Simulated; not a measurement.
# Infrared lines of ZrS₂

ZrS₂ (space group P3̄m1, No. 164), a = 3.595 Å and c = 5.653 Å. The modes were computed with LDA from force constants that density-functional perturbation theory gave on 3 × 3 × 2 wavevectors (a plane-wave cutoff of 420 eV and 12 × 12 × 6 k-points), at the computed lattice constants. Each line is drawn with a width of 10 cm⁻¹, chosen for the plot; the lines are those of transverse modes, and the longitudinal ones of polar modes lie higher.

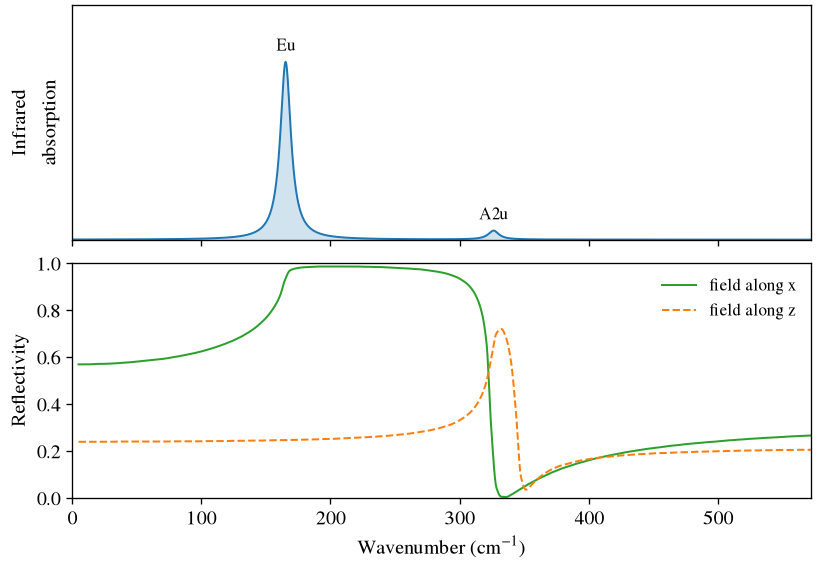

Of the 9 modes at the zone centre three are acoustic. The other 6 lie at four frequencies. The strongest infrared line is the Eu one at 165.3 cm⁻¹. With the field along x more than 80 % of the light is reflected from about 155 to 315 cm⁻¹: the reststrahlen band. The reflectivity treats each mode as an oscillator whose damping is assumed to be 2 % of its frequency.

```
frequency (cm⁻¹)  modes  symmetry  infrared (strongest = 100)
           165.3      2        Eu                         100
           255.1      2        Eg                           0
           320.9      1       A1g                           0
           326.2      1       A2u                         5.0
```

The run (DFPT phonons, LDA, ZrS2, 3 atoms, k-mesh 12×12×6, cutoff 420 eV, q-mesh 3×3×2) took 15 s on 1 × NVIDIA GB200 (shared by up to 2 runs) with 18 threads of Arm Neoverse V2, shared host.
